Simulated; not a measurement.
# How the lattice of K takes up heat

K, cubic, space group Im3̄m (No. 229), a = 5.282 Å. The phonons behind the curve were computed with PBE by linear response on a 4 × 4 × 4 mesh of wavevectors, at the computed lattice constants.

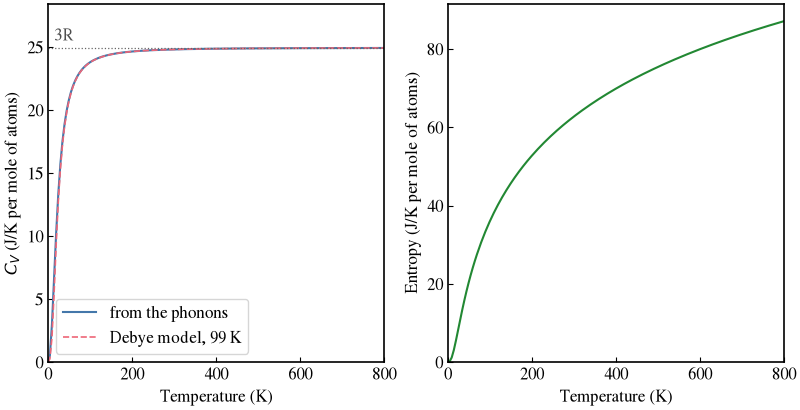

At 300 K the heat capacity is 24.8 J/K per mole of atoms, 99 % of the classical 3R = 24.9. Half of 3R is reached at 24 K and 90 % at 67 K. The highest phonon frequency is 76 cm⁻¹, which corresponds to 110 K: far below that temperature the stiffest modes are hardly excited. The dashed line is a Debye model with 99 K, taken from the second moment of the spectrum. It departs most near 15 K, where it is 1.2 J/K lower than the sum over the computed modes. The vibrational entropy at 300 K is 62.7 J/K per mole of atoms. All of this is harmonic, at constant volume.

Run time: 78 s on 4 threads of Arm Neoverse V2, shared host (DFPT phonons, PBE, K, 1 atom, k-mesh 12×12×12, cutoff 420 eV, q-mesh 4×4×4).
